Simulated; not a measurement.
# Si: Au on a Si site, part 2 of 3

Aim: put Au on a Si site into a supercell of Si (I4/mmm host), relax it, and see where its spin, its levels and any extra charge sit.

DFT PBE, scalar-relativistic, plane waves, PAW.

## Step 4: The neutral defect

The input, input.yaml:

```yaml
crystal:
  lattice:
    - [6.650888, 6.650889, 3.844771]
    - [-9.976333, 3.325444, 1.922386]
    - [3.325444, -9.976333, 9.611928]
  atoms:
    - { symbol: Au, position: [0.1351877895, 0.9548957864, 0.9589896841], spin: 0.15 }
    - { symbol: Si, position: [0.3835990321, 0.7054158975, 0.7046853515] }
    - { symbol: Si, position: [0.1334832293, 0.7079789592, 0.204397926] }
    - { symbol: Si, position: [0.6329340671, 0.455465406, 0.4552283458] }
    - { symbol: Si, position: [0.8848045731, 0.2047857021, 0.2049536839] }
    - { symbol: Si, position: [0.3804702416, 0.4518646927, 0.9547370942] }
    - { symbol: Si, position: [0.6331692993, 0.2049774078, 0.7040618815] }
    - { symbol: Si, position: [0.1332002473, 0.4541693768, 0.4544711139] }
    - { symbol: Si, position: [0.3852465383, 0.2048686403, 0.2039786778] }
    - { symbol: Si, position: [0.1331291601, 0.2026745779, 0.7048501634] }
    - { symbol: Si, position: [0.8828458152, 0.954225819, 0.4556873438] }
    - { symbol: Si, position: [0.6331333036, 0.9538386408, 0.9538900446] }
    - { symbol: Si, position: [0.8831146779, 0.7047534147, 0.7046955447] }
    - { symbol: Si, position: [0.3844829854, 0.9554783315, 0.4535001138] }
    - { symbol: Si, position: [0.6338871422, 0.7022933087, 0.2052666661] }
    - { symbol: Si, position: [0.8855632423, 0.458550234, 0.9542421607] }
    - { symbol: Si, position: [0.1182147423, 0.5514402047, 0.0446793562] }
    - { symbol: Si, position: [0.3659386579, 0.2932741475, 0.7956989935] }
    - { symbol: Si, position: [0.6167226703, 0.0459865976, 0.544775055] }
    - { symbol: Si, position: [0.117999569, 0.2960419383, 0.2952241076] }
    - { symbol: Si, position: [0.3769127905, 0.0465338296, 0.0458078668], spin: 0.1 }
    - { symbol: Si, position: [0.1164177148, 0.0442640179, 0.5451605786] }
    - { symbol: Si, position: [0.8656769724, 0.7936803346, 0.2972625855] }
    - { symbol: Si, position: [0.6164012064, 0.7953073046, 0.794644648] }
    - { symbol: Si, position: [0.8668123183, 0.5450717957, 0.5448377472] }
    - { symbol: Si, position: [0.3670416091, 0.7964835583, 0.2941210667] }
    - { symbol: Si, position: [0.6131911723, 0.541122408, 0.0455201562] }
    - { symbol: Si, position: [0.11766499, 0.792954714, 0.7924610635], spin: 0.12 }
    - { symbol: Si, position: [0.3654786928, 0.5455982025, 0.5453068319] }
    - { symbol: Si, position: [0.8663971672, 0.2980087119, 0.7946374241] }
    - { symbol: Si, position: [0.6187341569, 0.2961372272, 0.2955924592] }
    - { symbol: Si, position: [0.8641320104, 0.045633826, 0.0442380231] }
    - { symbol: Si, position: [0.039742632, 0.1384853343, 0.9565318383], spin: 0.1 }
    - { symbol: Si, position: [0.2950959674, 0.883830709, 0.7033163364] }
    - { symbol: Si, position: [0.543668103, 0.6344472636, 0.4551781849] }
    - { symbol: Si, position: [0.0418889015, 0.8859005039, 0.2065013499] }
    - { symbol: Si, position: [0.2969589133, 0.6342500603, 0.9541885066] }
    - { symbol: Si, position: [0.0453624186, 0.6337967394, 0.4546050677] }
    - { symbol: Si, position: [0.7965583821, 0.3842063598, 0.2046510876] }
    - { symbol: Si, position: [0.5431696289, 0.3842104595, 0.7053819663] }
    - { symbol: Si, position: [0.7952051532, 0.1339170532, 0.4549553467] }
    - { symbol: Si, position: [0.294586947, 0.3837230641, 0.2040470048] }
    - { symbol: Si, position: [0.5495774651, 0.1354575895, 0.954507506] }
    - { symbol: Si, position: [0.0455216325, 0.3823994169, 0.7044098006] }
    - { symbol: Si, position: [0.2941977718, 0.1344132539, 0.4548713693] }
    - { symbol: Si, position: [0.7947310281, 0.8851558026, 0.7055560666] }
    - { symbol: Si, position: [0.5474864568, 0.8831741158, 0.2051964973] }
    - { symbol: Si, position: [0.7904142958, 0.6342403456, 0.9556941725] }
    - { symbol: Si, position: [0.2049916692, 0.6144792517, 0.7940176735] }
    - { symbol: Si, position: [0.4544393269, 0.3662809917, 0.5450872795] }
    - { symbol: Si, position: [0.706774471, 0.1156629562, 0.2947145525] }
    - { symbol: Si, position: [0.2007141416, 0.3673071203, 0.0452389019] }
    - { symbol: Si, position: [0.4563779518, 0.1149413085, 0.7941457513] }
    - { symbol: Si, position: [0.2061110311, 0.1164736307, 0.2944399757] }
    - { symbol: Si, position: [0.9447393454, 0.8647716335, 0.0483622743], spin: 0.1 }
    - { symbol: Si, position: [0.7042485654, 0.8661263424, 0.5456016282] }
    - { symbol: Si, position: [0.957008126, 0.6155764301, 0.2944469644] }
    - { symbol: Si, position: [0.4593611245, 0.8648569956, 0.0449154369] }
    - { symbol: Si, position: [0.7043200983, 0.6157442391, 0.7948305128] }
    - { symbol: Si, position: [0.2065560091, 0.8655646513, 0.5431293764] }
    - { symbol: Si, position: [0.4539307389, 0.6157115729, 0.2947861147] }
    - { symbol: Si, position: [0.9555713814, 0.3655999128, 0.5448249463] }
    - { symbol: Si, position: [0.7093066847, 0.3665847811, 0.0442459413] }
    - { symbol: Si, position: [0.9540596201, 0.1174416849, 0.7955455401] }
magnetization:
  spin_polarized: true
basis:
  ecutwfc: 420
  fft_grid_basis: typed
kpoints:
  mp_grid: { grid: [1, 1, 1] }
hamiltonian:
  xc: pbe
  pseudopotentials: { kind: paw }
scf:
  occupations: { method: gaussian, width: 0.05 }
output:
  forces: true
  stress: false
  eigenvalues: true
  bader: true
  write_density: true
  volumetric_format: npy
  populations: true
```

On the command line:

```sh
> dft run input.yaml --threads 4 --pin off --max-ram 10240MiB --backend cpu --events-out ev --progress --plain --runs-dir out
```

What it wrote (excerpt; [...] marks lines left out):

```text
Warning: RAYON_NUM_THREADS=4 ignored (pool sized by the plan → 4); use --threads N
[...]
Pseudopotentials: kind: paw
Pseudopotential: Au, paw, valence charge 19, recommended cutoff 420 eV (normal), Au.paw
Pseudopotential: Si, paw, valence charge 4, recommended cutoff 420 eV (normal), Si.paw
Functional definition: PBE
[...]
Crystal: 64 atoms, lattice volume = 1360.567 Å³
[...]
    53     Si      0.0084     0.0006     0.0115
    54     Si      0.1950     0.0006     0.2389
    55     Si      0.0004     0.0000     0.0135
    56     Si      0.0063     0.0008     0.0089
    57     Si      0.0056     0.0002     0.0603
    58     Si      0.0093     0.0006     0.0221
    59     Si      0.0024     0.0003     0.0199
    60     Si      0.0025     0.0000     0.0090
    61     Si      0.0027     0.0001     0.0009
    62     Si      0.0092     0.0009     0.0197
    63     Si      0.0056     0.0002     0.0422
  estimated error of the sums over rays = 4.5e-4 e
```

Wall time 4.2 min (4 threads of Arm Neoverse V2, shared host); peak memory 1.9 GiB.

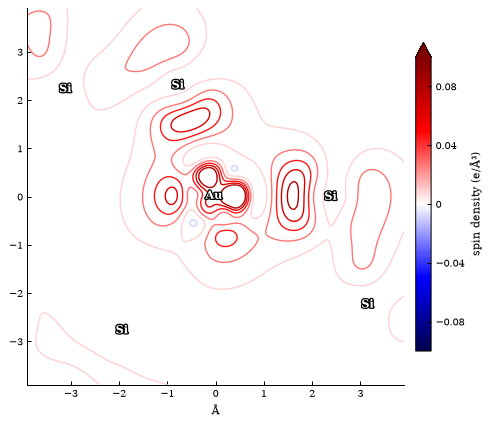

Spin density (up less down): a map on a plane through the defect site (centre) and two of its neighbours.

*What does the spin density show?*

The supercell carries 3.0 μB.
The unpaired spin is partly localised: about 50 % lies on the atoms within 3.2 Å of the site, which are 10 % of all atoms; the largest shares are on the Au atom at the site (20 %) and four Si atoms 2.4 Å from the site (30 % together).

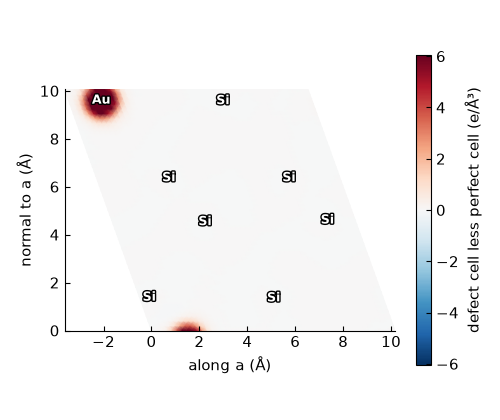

Density of the defect cell less that of the perfect one in a lattice plane of the grid's cell (edges 10.16 and 10.69 Å, at 0.954 of the third edge), which holds Au and Si; moved atoms show as pairs of gain and loss.

## Step 5: Energy-resolved densities of the defect cell

The input, input.yaml:

```yaml
crystal:
  lattice:
    - [6.650888, 6.650889, 3.844771]
    - [-9.976333, 3.325444, 1.922386]
    - [3.325444, -9.976333, 9.611928]
  atoms:
    - { symbol: Au, position: [0.1351877895, 0.9548957864, 0.9589896841], spin: 0.15 }
    - { symbol: Si, position: [0.3835990321, 0.7054158975, 0.7046853515], spin: 0.01 }
    - { symbol: Si, position: [0.1334832293, 0.7079789592, 0.204397926], spin: 0.01 }
    - { symbol: Si, position: [0.6329340671, 0.455465406, 0.4552283458], spin: 0.02 }
    - { symbol: Si, position: [0.8848045731, 0.2047857021, 0.2049536839], spin: 0.01 }
    - { symbol: Si, position: [0.3804702416, 0.4518646927, 0.9547370942] }
    - { symbol: Si, position: [0.6331692993, 0.2049774078, 0.7040618815], spin: 0.01 }
    - { symbol: Si, position: [0.1332002473, 0.4541693768, 0.4544711139] }
    - { symbol: Si, position: [0.3852465383, 0.2048686403, 0.2039786778], spin: 0.03 }
    - { symbol: Si, position: [0.1331291601, 0.2026745779, 0.7048501634], spin: 0.01 }
    - { symbol: Si, position: [0.8828458152, 0.954225819, 0.4556873438] }
    - { symbol: Si, position: [0.6331333036, 0.9538386408, 0.9538900446], spin: 0.02 }
    - { symbol: Si, position: [0.8831146779, 0.7047534147, 0.7046955447], spin: 0.03 }
    - { symbol: Si, position: [0.3844829854, 0.9554783315, 0.4535001138], spin: 0.01 }
    - { symbol: Si, position: [0.6338871422, 0.7022933087, 0.2052666661], spin: 0.01 }
    - { symbol: Si, position: [0.8855632423, 0.458550234, 0.9542421607], spin: 0.01 }
    - { symbol: Si, position: [0.1182147423, 0.5514402047, 0.0446793562], spin: 0.03 }
    - { symbol: Si, position: [0.3659386579, 0.2932741475, 0.7956989935], spin: 0.01 }
    - { symbol: Si, position: [0.6167226703, 0.0459865976, 0.544775055] }
    - { symbol: Si, position: [0.117999569, 0.2960419383, 0.2952241076] }
    - { symbol: Si, position: [0.3769127905, 0.0465338296, 0.0458078668], spin: 0.1 }
    - { symbol: Si, position: [0.1164177148, 0.0442640179, 0.5451605786] }
    - { symbol: Si, position: [0.8656769724, 0.7936803346, 0.2972625855], spin: 0.02 }
    - { symbol: Si, position: [0.6164012064, 0.7953073046, 0.794644648], spin: 0.01 }
    - { symbol: Si, position: [0.8668123183, 0.5450717957, 0.5448377472], spin: 0.02 }
    - { symbol: Si, position: [0.3670416091, 0.7964835583, 0.2941210667] }
    - { symbol: Si, position: [0.6131911723, 0.541122408, 0.0455201562], spin: 0.02 }
    - { symbol: Si, position: [0.11766499, 0.792954714, 0.7924610635], spin: 0.12 }
    - { symbol: Si, position: [0.3654786928, 0.5455982025, 0.5453068319], spin: 0.01 }
    - { symbol: Si, position: [0.8663971672, 0.2980087119, 0.7946374241], spin: 0.02 }
    - { symbol: Si, position: [0.6187341569, 0.2961372272, 0.2955924592], spin: 0.03 }
    - { symbol: Si, position: [0.8641320104, 0.045633826, 0.0442380231], spin: 0.02 }
    - { symbol: Si, position: [0.039742632, 0.1384853343, 0.9565318383], spin: 0.1 }
    - { symbol: Si, position: [0.2950959674, 0.883830709, 0.7033163364], spin: 0.02 }
    - { symbol: Si, position: [0.543668103, 0.6344472636, 0.4551781849] }
    - { symbol: Si, position: [0.0418889015, 0.8859005039, 0.2065013499], spin: 0.02 }
    - { symbol: Si, position: [0.2969589133, 0.6342500603, 0.9541885066], spin: 0.01 }
    - { symbol: Si, position: [0.0453624186, 0.6337967394, 0.4546050677] }
    - { symbol: Si, position: [0.7965583821, 0.3842063598, 0.2046510876], spin: 0.01 }
    - { symbol: Si, position: [0.5431696289, 0.3842104595, 0.7053819663], spin: 0.01 }
    - { symbol: Si, position: [0.7952051532, 0.1339170532, 0.4549553467] }
    - { symbol: Si, position: [0.294586947, 0.3837230641, 0.2040470048], spin: 0.01 }
    - { symbol: Si, position: [0.5495774651, 0.1354575895, 0.954507506], spin: 0.03 }
    - { symbol: Si, position: [0.0455216325, 0.3823994169, 0.7044098006], spin: 0.01 }
    - { symbol: Si, position: [0.2941977718, 0.1344132539, 0.4548713693] }
    - { symbol: Si, position: [0.7947310281, 0.8851558026, 0.7055560666], spin: 0.01 }
    - { symbol: Si, position: [0.5474864568, 0.8831741158, 0.2051964973], spin: 0.01 }
    - { symbol: Si, position: [0.7904142958, 0.6342403456, 0.9556941725], spin: 0.01 }
    - { symbol: Si, position: [0.2049916692, 0.6144792517, 0.7940176735], spin: 0.02 }
    - { symbol: Si, position: [0.4544393269, 0.3662809917, 0.5450872795] }
    - { symbol: Si, position: [0.706774471, 0.1156629562, 0.2947145525], spin: 0.01 }
    - { symbol: Si, position: [0.2007141416, 0.3673071203, 0.0452389019], spin: 0.02 }
    - { symbol: Si, position: [0.4563779518, 0.1149413085, 0.7941457513], spin: 0.01 }
    - { symbol: Si, position: [0.2061110311, 0.1164736307, 0.2944399757] }
    - { symbol: Si, position: [0.9447393454, 0.8647716335, 0.0483622743], spin: 0.1 }
    - { symbol: Si, position: [0.7042485654, 0.8661263424, 0.5456016282], spin: 0.01 }
    - { symbol: Si, position: [0.957008126, 0.6155764301, 0.2944469644] }
    - { symbol: Si, position: [0.4593611245, 0.8648569956, 0.0449154369], spin: 0.02 }
    - { symbol: Si, position: [0.7043200983, 0.6157442391, 0.7948305128], spin: 0.01 }
    - { symbol: Si, position: [0.2065560091, 0.8655646513, 0.5431293764], spin: 0.01 }
    - { symbol: Si, position: [0.4539307389, 0.6157115729, 0.2947861147] }
    - { symbol: Si, position: [0.9555713814, 0.3655999128, 0.5448249463] }
    - { symbol: Si, position: [0.7093066847, 0.3665847811, 0.0442459413], spin: 0.01 }
    - { symbol: Si, position: [0.9540596201, 0.1174416849, 0.7955455401], spin: 0.02 }
magnetization:
  spin_polarized: true
basis:
  ecutwfc: 420
  fft_grid_basis: typed
kpoints:
  mp_grid: { grid: [1, 1, 1] }
hamiltonian:
  xc: pbe
  pseudopotentials: { kind: paw }
scf:
  occupations: { method: gaussian, width: 0.05 }
  n_extra_bands: 23
output:
  forces: true
  stress: false
  eigenvalues: true
  bader: false
  write_density: false
  volumetric_format: npy
  populations: true
  band_densities:
    - { e_range: [-0.68, -0.07] }
    - { e_range: [0.07, 0.68] }
    - { e_range: [-0.22, 0.2] }
  dos:
    e_range: [-30, 8]
    de: 0.02
    method: { smearing: { sigma: 0.03, scheme: gaussian } }
    projected: { site_lists: { Au: [Au], Si: [Si] } }
checkpoint:
  read: start.run
  write: ck
  compress: false
  write_wavefunctions: false
  write_every: 100000
```

On the command line:

```sh
> dft run input.yaml --threads 4 --pin off --max-ram 10240MiB --backend cpu --events-out ev --progress --plain --runs-dir out
```

What it wrote (excerpt; [...] marks lines left out):

```text
Warning: the band count 159 (scf.n_extra_bands) hosts the net moment |M| = 1.2300 μB (N_el = 271) but caps the reachable moment at 2·n_bands − N_el = 47.0000 μB, below the 201 bands that the automatic rule leaves for it — a moment growing past the seed, or the majority channel's smearing [...]
Warning: checkpoint.read: spin seed differs: saved 527bc6462d07…, current f8be468cf755…; the loaded state replaces the seed-built initial guess (but the starting_ns of a DFT+U solve that opens without the state's occupation matrices), so the run may converge into the producing seed's [...]
Warning: RAYON_NUM_THREADS=4 ignored (pool sized by the plan → 4); use --threads N
[...]
    52     Si      3.9565     0.0295
    53     Si      3.9578     0.0095
    54     Si      4.0776     0.3531
    55     Si      3.9613     0.0150
    56     Si      3.9607     0.0079
    57     Si      3.9517     0.0451
    58     Si      3.9566     0.0252
    59     Si      3.9631     0.0213
    60     Si      3.9571     0.0084
    61     Si      3.9608    -0.0005
    62     Si      3.9595     0.0196
    63     Si      3.9576     0.0227
  spilling = 0.010529 (of n_electrons = 271.000000)
--- Band densities, each state counted as filled ---
  window                                       electrons  max residual (eV)  cut levels
  e_range: [-0.68, -0.07]            4.000000 + 1.000000             2.1e-6           0
  e_range: [0.07, 0.68]              1.000000 + 4.000000             1.5e-4           0
  e_range: [-0.22, 0.2]              3.000000 + 3.000000             1.5e-4           0
```

It took 13 s on 4 threads of Arm Neoverse V2, shared host; peak memory 1.6 GiB.

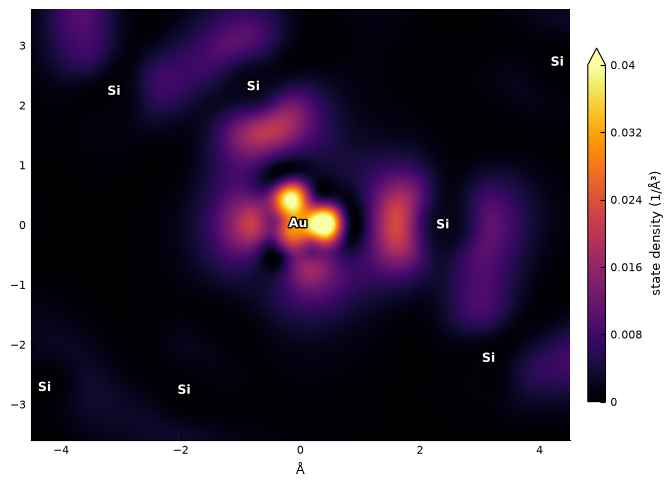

Density of the Kohn–Sham states between −0.22 and +0.20 eV from the Fermi level, scaled to one electron: a map on a plane through the defect site (centre) and two of its neighbours.

*Describe this state.*

The state is partly localised: about 40 % lies on the atoms within 3.2 Å of the site, which are 10 % of all atoms; the largest shares are on the Au atom at the site (15 %) and four Si atoms 2.4 Å from the site (25 % together). Its character is Si 3p (85 %) and Si 3s (10 %). The window holds 6 spin-orbitals, partly filled. The perfect supercell's gap is 1.3 eV at this level.

[end of part 2 of 3]
